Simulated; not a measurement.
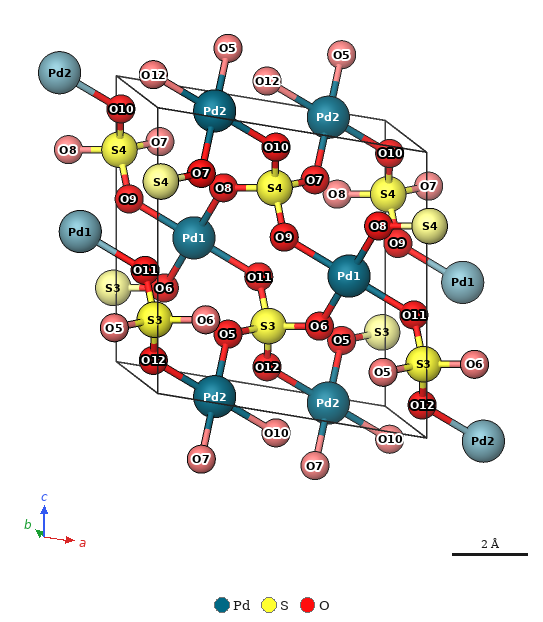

The structure (ball-and-stick view of the cell 2 times as large as that of the calculation, set on its symmetry axes, seen slightly off an axis; neighbours outside the cell are drawn fainter; atoms are numbered from 1 in the order of the input). Near neighbours in the crystal (not all of them lie inside the picture): Pd has 4 O at 2.05 Å; S has 4 O at 1.50 Å; O has 1 Pd at 2.05 Å and 1 S at 1.50 Å.

Single-point calculation, with input and output: PdSO4

PdSO4 (C2/c, 12 atoms in the cell), computed with DFT PBE, scalar-relativistic, plane waves, PAW, no spin polarisation.

The structure derives from a Materials Project entry. Figures and captions count atoms from 1; the log counts them from 0 in places.

Input file
```yaml
crystal:
  lattice:
    - [3.7451561841, -3.18013348, 0.0]
    - [3.7451561841, 3.18013348, 0.0]
    - [-1.4438533229, 0.0, 7.6424462613]
  atoms:
    - { symbol: Pd, position: [0.5, 0.0, 0.5] }
    - { symbol: Pd, position: [0.0, 0.5, 0.0] }
    - { symbol: S, position: [0.92575792, 0.07424208, 0.25] }
    - { symbol: S, position: [0.07424208, 0.92575792, 0.75] }
    - { symbol: O, position: [0.88402459, 0.7757966, 0.20953948] }
    - { symbol: O, position: [0.2242034, 0.11597541, 0.29046052] }
    - { symbol: O, position: [0.11597541, 0.2242034, 0.79046052] }
    - { symbol: O, position: [0.7757966, 0.88402459, 0.70953948] }
    - { symbol: O, position: [0.22315971, 0.80759153, 0.59488553] }
    - { symbol: O, position: [0.19240847, 0.77684029, 0.90511447] }
    - { symbol: O, position: [0.77684029, 0.19240847, 0.40511447] }
    - { symbol: O, position: [0.80759153, 0.22315971, 0.09488553] }
basis:
  ecutwfc: 420
  fft_grid_basis: typed
kpoints:
  mp_grid: { grid: [6, 6, 4] }
hamiltonian:
  xc: pbe
  pseudopotentials: { kind: paw }
scf:
  occupations: { method: gaussian, width: 0.05 }
  n_extra_bands: 12
output:
  forces: true
  stress: false
  eigenvalues: true
  bader: false
  write_density: false
  volumetric_format: npy
  band_densities:
    - { e_range: [-1.11, -0.5] }
    - { e_range: [0.5, 1.11] }
    - { e_range: [-1.84, -0.48] }
    - { e_range: [-6.19, -2.21] }
    - { e_range: [-9.02, -7.57] }
  dos:
    e_range: [-30, 8]
    de: 0.02
    method: { smearing: { sigma: 0.03, scheme: gaussian } }
    projected: { site_lists: { O: [O], Pd: [Pd], S: [S] } }
checkpoint:
  read: start.run
  write: ck
  compress: false
  write_wavefunctions: false
  write_every: 100000
```

Launched with:
```bash
dft run input.yaml --threads 4 --pin off --max-ram 8192MiB --backend cpu --events-out ev --progress --plain --runs-dir out
```

What the program printed
```
scf.n_extra_bands = 12 over 48 filled bands (N_el = 96.0): the run solves 60 bands
Engine: dft, aarch64-unknown-linux-gnu
Pseudopotentials: kind: paw
Pseudopotential: Pd, paw, valence charge 18, recommended cutoff 420 eV (normal), Pd.paw
Pseudopotential: S, paw, valence charge 6, recommended cutoff 420 eV (normal), S.paw
Pseudopotential: O, paw, valence charge 6, recommended cutoff 420 eV (normal), O.paw
Functional definition: PBE
  parameter kappa = 0.804
  parameter beta = 0.06672455060314922
  exchange = pbe_x(kappa = kappa, mu = beta*pi^2/3)
  correlation = pbe_c(beta = beta)
Crystal: 12 atoms, lattice volume = 182.045 Å³
Basis set: ecut = 420 eV, 3583 PW (Γ), exchange–correlation on 72×72×108 points (8 copies of the dense FFT grid, shifted against one another)
Bands: 60, of which v1, the nominal top of the filled ones, is band 48 counted from 1 (47 counted from 0)
Symmetry: 4 space group operations
Space group: C2/c (ITA 15), of the structure as read, at distance tolerance 5.7e-5 Å
k-points: 47 of 144
Non-local potential: Pd, projectors of the file, l = 0: 2, l = 1: 2, l = 2: 2, l = 3: 1
Non-local potential: S, projectors of the file, l = 0: 2, l = 1: 2, l = 2: 2
Non-local potential: O, projectors of the file, l = 0: 2, l = 1: 2, l = 2: 1
PAW form: soft (Blöchl's): semilocal exchange-correlation on the pseudo side does not see the compensation charge
PAW one-centre angular grid: Pd, 590 points (default); XC on 64 Gauss nodes
PAW one-centre angular grid: S, 110 points (default); XC on 64 Gauss nodes
PAW one-centre angular grid: O, 110 points (default); XC on 64 Gauss nodes
Initial density: read from a saved state, or passed on in memory by an earlier SCF of this step, an earlier step, the calling program or the single point that the run made first
Stability of the state it starts from, as read at its close in the unpolarized treatment: not read negative (Ritz values of 1 − χ₀K, real part plus size of imaginary part, from 1.0 to 1.2, by its mixing steps under the symmetry group of the SCF that read it)
Initial wavefunctions: pseudopotential atomic-orbital guess
Functional: x = pbe(κ = 0.804, μ = 0.2195149727645171), c = pbe(β = 0.06672455060314922)
iter 1 solved again at ethr=1.18e-7 eV; its pass at ethr=3.10e-3 eV (dr2=1.13e-4 eV) is discarded
SCF iter   1: F=—  HF=-20280.814097 eV  |F-HF|=—  |Δ(HF+E_count)|=         —  Δρ=6.19e-6  dr2=6.27e-8  ethr=1.18e-7  ⟨swp⟩=3.4  Hψ=20213  notcnv=0
preconditioner: auto → Resta (q_TF=auto, 2.452 Å⁻¹)  ε∞=4.2  [insulator: Δε(μ)=1.018 eV  Ē_g=13.865 eV  σ=0.050 eV  W_gap=1.00  n_scr=38 (ndim 8)  ℏωp=24.6 eV  f_vac=0.258  D(μ)=0.00/eV (n_scr^D=0)  ε∞_Penn≈4.2]
SCF iter   2: F=—  HF=-20280.814302 eV  |F-HF|=—  |Δ(HF+E_count)|=   2.04e-4  Δρ=3.07e-6  dr2=2.16e-8  ethr=6.54e-11  ⟨swp⟩=9.0  Hψ=12175  notcnv=0
SCF iter   3: F=-20280.814302 eV  HF=-20280.814302 eV  |F-HF|=9.66e-9  |Δ(HF+E_count)|=   1.80e-8  Δρ=1.71e-6  dr2=8.59e-9  ethr=2.25e-11  ⟨swp⟩=2.0  Hψ=8014  notcnv=0
SCF 1 converged in 3 iterations: F = -20280.814302 eV  dr2 = 8.59e-9
  greatest PAW one-centre occupation: 0.999 electrons in one spin orbital (limit 2), on the Pd atom at site 1 (counted from 0), in its partial waves of l = 0
SCF converged after 3 iterations
Free energy (F): -20280.814302 eV
Harris-Foulkes:  -20280.814302 eV  (|F-HF|=9.66e-9)
Internal energy: -20280.814302 eV  (E = F + TS)
E sigma→0 (E₀):  -20280.814302 eV
Fermi energy:    4.820475 eV
--- Per-component energies (eV) ---
  E_band       = -1113.063203
  E_kinetic    = 2661.402366
  E_local      = -11160.910621  (includes V_loc(G=0)·N_el)
  E_nonlocal   = 874.945043
  E_hartree    = 4407.191611
  E_xc         = -1116.911930
  E_vxc        = -1345.193982  (∫ρ·V_xc dr)
  E_paw        = -9968.728880  (= ΣΔE_a)
  E_vpaw       = -957.706477  (= ΣTr[D̂ρ^β])
  E_aug_tail   = 0.019834  (compensation charges beyond the density's cutoff)
  E_ewald      = -5977.821724
  E_smearing   = -0.000000  (= −TS)
  E_closure    = -0.000000  (closes the sum)
  Σ components = -20280.814302   (vs F -20280.814302, Δ=0.00e0)
--- Forces (eV/Å), atoms counted from 1 ---
  atom   1  Pd     0.00000000     0.00000000     0.00000000
  atom   2  Pd     0.00000000     0.00000000     0.00000000
  atom   3  S     -0.00000000    -0.01894533    -0.00000000
  atom   4  S      0.00000000     0.01894533     0.00000000
  atom   5  O     -0.18527128    -0.17657481    -0.11885455
  atom   6  O      0.18527128    -0.17657481     0.11885455
  atom   7  O      0.18527128     0.17657481     0.11885455
  atom   8  O     -0.18527128     0.17657481    -0.11885455
  atom   9  O      0.14027493    -0.13651956    -0.20243489
  atom  10  O     -0.14027493    -0.13651956     0.20243489
  atom  11  O     -0.14027493     0.13651956     0.20243489
  atom  12  O      0.14027493     0.13651956    -0.20243489
  max |Σ_I F_I| component: 5.55e-17 eV/Å
--- Band table (eV; the first three rows and the last of 47) ---
  k-point 0: bands = ["-79.3624", "-79.3624", "-45.4985", "-45.4984", "-45.4645", "-45.4644", "-44.3077", "-44.3077", "-19.9455", "-19.7950", "-15.9550", "-15.8775", "-15.8261", "-15.6678", "-15.5940", "-15.5783", "-6.4791", "-5.8712", "-4.1713", "-3.9281", "-3.6259", "-3.4945", "-3.1658", "-2.8827", "-1.3351", "-0.9951", "-0.3392", "-0.2803", "0.1212", "0.2500", "0.3571", "0.7679", "0.9684", "1.0653", "1.2170", "1.2872", "2.0783", "2.1098", "2.3164", "2.4765", "3.0062", "3.2997", "3.4041", "3.4837", "3.6281", "3.7450", "4.1895", "4.1946", "5.5822", "5.9381", "8.4655", "10.8349", "11.0771", "11.4722", "11.8094", "12.2477", "12.3159", "12.3325", "12.4271", "13.1528"]
  k-point 1: bands = ["-79.3624", "-79.3624", "-45.4985", "-45.4984", "-45.4644", "-45.4644", "-44.3077", "-44.3077", "-19.9245", "-19.8182", "-15.9218", "-15.8620", "-15.8388", "-15.7063", "-15.5893", "-15.5790", "-6.4050", "-5.9814", "-4.0649", "-3.8628", "-3.6145", "-3.5705", "-3.2093", "-3.0386", "-1.2305", "-0.8353", "-0.5248", "0.0287", "0.0907", "0.2666", "0.3285", "0.6649", "0.8388", "0.9459", "1.3759", "1.4114", "2.0142", "2.0701", "2.1967", "2.3411", "3.1775", "3.3185", "3.4150", "3.4717", "3.6519", "3.8148", "4.1151", "4.1662", "5.6210", "5.8764", "8.7232", "10.2271", "11.4014", "11.7058", "11.8425", "12.1563", "12.1943", "12.4046", "12.5247", "12.7940"]
  k-point 2: bands = ["-79.3624", "-79.3624", "-45.4985", "-45.4985", "-45.4644", "-45.4644", "-44.3077", "-44.3077", "-19.8724", "-19.8724", "-15.8703", "-15.8703", "-15.7950", "-15.7950", "-15.5824", "-15.5824", "-6.2100", "-6.2100", "-3.8561", "-3.8561", "-3.6351", "-3.6351", "-3.2297", "-3.2297", "-0.9920", "-0.9920", "-0.1817", "-0.1817", "0.2910", "0.2910", "0.3915", "0.3915", "0.7905", "0.7905", "1.5645", "1.5645", "1.9012", "1.9012", "2.2000", "2.2000", "3.3273", "3.3273", "3.4411", "3.4411", "3.7787", "3.7787", "4.0860", "4.0860", "5.7377", "5.7377", "9.3899", "9.3899", "11.8449", "11.8449", "11.9800", "11.9800", "12.1959", "12.1959", "12.5167", "12.5167"]
  k-point 46: bands = ["-79.3624", "-79.3624", "-45.4985", "-45.4985", "-45.4645", "-45.4645", "-44.3077", "-44.3077", "-19.8187", "-19.8187", "-15.9858", "-15.9858", "-15.7398", "-15.7398", "-15.6704", "-15.6704", "-5.9842", "-5.9842", "-3.7772", "-3.7772", "-3.2527", "-3.2527", "-3.0532", "-3.0532", "-0.8648", "-0.8648", "-0.5002", "-0.5002", "-0.0751", "-0.0751", "0.3042", "0.3042", "0.3595", "0.3595", "1.2544", "1.2544", "1.8389", "1.8389", "2.2474", "2.2474", "3.4070", "3.4070", "3.6237", "3.6237", "3.7911", "3.7911", "4.0791", "4.0791", "5.5578", "5.5578", "10.6447", "10.6447", "11.5543", "11.5543", "11.9306", "11.9306", "12.4608", "12.4608", "12.8954", "12.8954"]
--- Band densities, each state counted as filled ---
  window                                       electrons  max residual (eV)  cut levels
  e_range: [-1.11, -0.5]                        7.166667             1.7e-6           0
  e_range: [0.5, 1.11]                          3.986111             4.8e-5           0
  e_range: [-1.84, -0.48]                      16.000000             1.7e-6           0
  e_range: [-6.19, -2.21]                      32.000000             2.2e-6           0
  e_range: [-9.02, -7.57]                      12.000000             1.3e-6           0
```

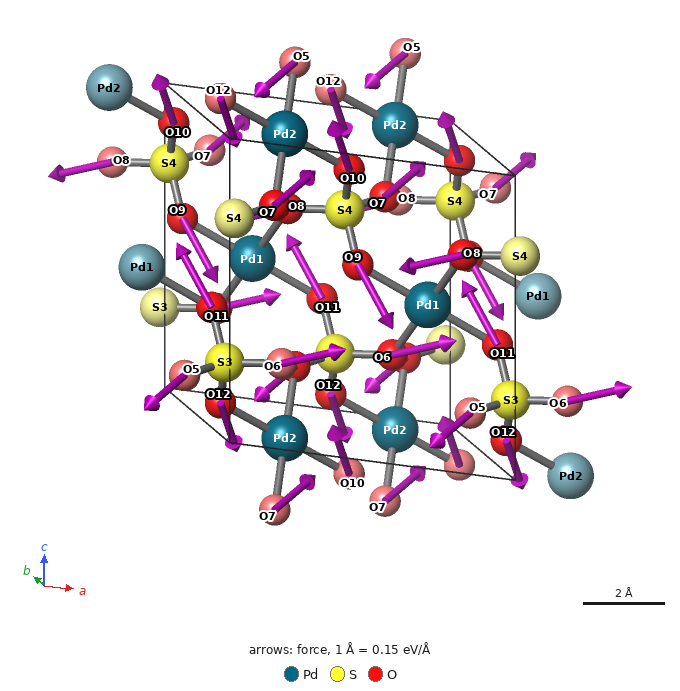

Forces on the atoms as pink arrows (ball-and-stick view of the cell 2 times as large as that of the calculation, set on its symmetry axes, seen slightly off an axis; neighbours outside the cell are drawn fainter; atoms are numbered from 1 in the order of the input); the smallest are left out. The largest act on all 8 O atoms (0.28 eV/Å). The geometry is not a stationary point of this energy.

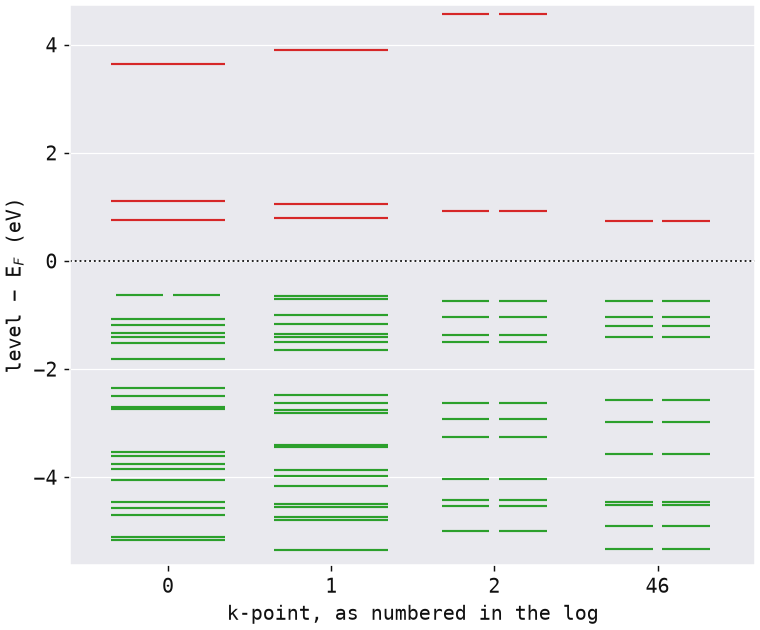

Kohn–Sham levels near the Fermi level (dotted) at the few k-points that the log prints; levels within 0.02 eV of each other stand side by side. Among these points the highest filled and lowest empty levels are 1.36 eV apart; the gap on the full mesh, 1.02 eV, has an edge at a point that isn't printed.

Key numbers

| quantity | value |
| --- | --- |
| outcome | converged |
| space group (tolerance 0.01 Å) | C2/c (15) |
| electrons treated | 96 |
| free energy | −20280.8143 eV |
| Fermi energy | 4.820 eV |
| gap on the k-point mesh | 1.02 eV |
| largest force (length of the vector) | 0.282 eV/Å |
| hardware | 4 threads of Arm Neoverse N1, 98 GiB of memory available, shared host |
| wall time | 17 s (CPU time 63 s) |
| peak memory | 0.75 GiB |
